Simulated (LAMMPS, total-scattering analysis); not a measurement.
# Which pattern belongs to which temperature?

(Li0.30,Cs0.20,Na0.50)(Br0.38,Cl0.62) (Li 15.0, Cs 10.2, Na 24.8, Br 19.1, Cl 30.9 atom %) was run from a melt by classical molecular dynamics (LAMMPS) with the Lennard-Jones and Coulomb ion parameters for SPC/E (Joung and Cheatham, J. Phys. Chem. B 112, 9020 (2008)), full charges, 1000 atoms, and sampled at 1000, 1200 and 1600 K. The totals are in Faber–Ziman form. Below 4 Å⁻¹ the partials are summed on the cell's own reciprocal vectors (from 0.17 Å⁻¹) and folded with a Gaussian of σ = 0.07 Å⁻¹; above it they are transforms of g(r) out to 16.0 Å, tapered over the last 40 %. X-rays take neutral-atom form factors, neutrons coherent lengths (Li -1.93, Cs 5.42, Na 3.63, Br 6.79, Cl 9.5792 fm). Absorption by Li is ignored. G(r) = 4πrρ₀[g(r) − 1] carries the resolution of a Lorch-windowed transform up to 18 Å⁻¹. The patterns are simulated, not measured. These ion parameters were fitted for water; with full charges and no polarisation the melts tend to be sluggish and to freeze at too high a temperature.

X-ray S(Q):

```
Q (Å⁻¹)     A     B     C
   1.00  0.08  0.02  0.26
   1.25  0.31  0.23  0.44
   1.50  0.68  0.56  0.73
   1.75  1.11  1.16  1.06
   2.00  1.27  1.34  1.19
   2.25  1.18  1.21  1.11
   2.50  1.07  1.04  1.09
   2.75  1.02  1.02  1.05
   3.00  1.01  0.96  1.00
   3.25  0.97  0.97  0.97
   3.50  0.90  0.93  0.91
   3.75  0.97  0.94  0.96
   4.00  1.02  1.01  0.99
   4.25  1.03  1.04  1.03
   4.50  1.04  1.05  1.04
   4.75  1.03  1.03  1.02
   5.00  1.00  1.00  1.01
   5.25  0.98  0.97  0.99
   5.50  0.97  0.98  0.98
   5.75  0.99  0.99  0.99
   6.00  1.00  1.01  1.00
   6.25  1.01  1.02  1.01
   6.50  1.02  1.01  1.01
   6.75  1.00  1.00  1.00
   7.00  0.99  0.99  1.00
   7.25  0.99  0.99  0.99
   7.50  0.99  0.99  0.99
   7.75  1.01  1.01  1.00
   8.00  1.01  1.01  1.00
```

Maxima of the X-ray G(r), r in Å (Å⁻²): A: 3.27 (0.3), 4.21 (0.2), 7.13 (0.0), 8.03 (0.0); B: 3.31 (0.4), 4.24 (0.3), 6.80 (0.1), 11.54 (0.0); C: 3.23 (0.3), 4.22 (0.1), 7.83 (0.0), 10.57 (0.0).

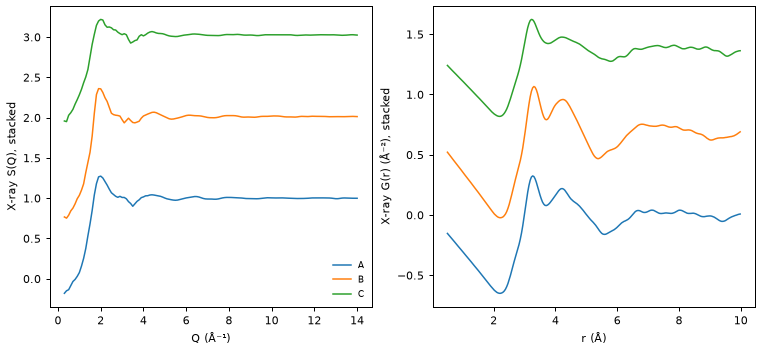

**Question.** Match A to C with the temperatures and say which state each is in.

The highest of the first maxima of G(r) sinks as thermal motion grows: B 0.38, A 0.33, C 0.25. The oscillations beyond 6 Å have r.m.s. B 0.04, A 0.03, C 0.02 Å⁻².

| pattern | T (K) | state | density (g/cm³) | largest m.s.d. (Å²) | Q6 |
| --- | --- | --- | --- | --- | --- |
| B | 1000 | liquid | 2.053 | 19.02 | 0.02 |
| A | 1200 | liquid | 1.900 | 29.56 | 0.02 |
| C | 1600 | liquid | 1.632 | 72.34 | 0.02 |

Q6 is the global bond-order parameter: in a liquid or glass it falls as one over the root of the number of bonds (a few hundredths in 600 atoms, up to 0.15 in 64), and in a crystal it lies between about 0.1 and 0.65 by structure.

Measured cost of a run of the study that this comes from (LAMMPS, dynamics of 29126 steps in all, Cs102Na248Li150Br191Cl309, 1000 atoms): 2 min on 1 thread of Arm Neoverse V1, shared host.

[Logs are printed without paths, hosts, clocks, repeated set-up lines and the standing remarks that a program may print on its own settings, such as how far it seeks lower states.]
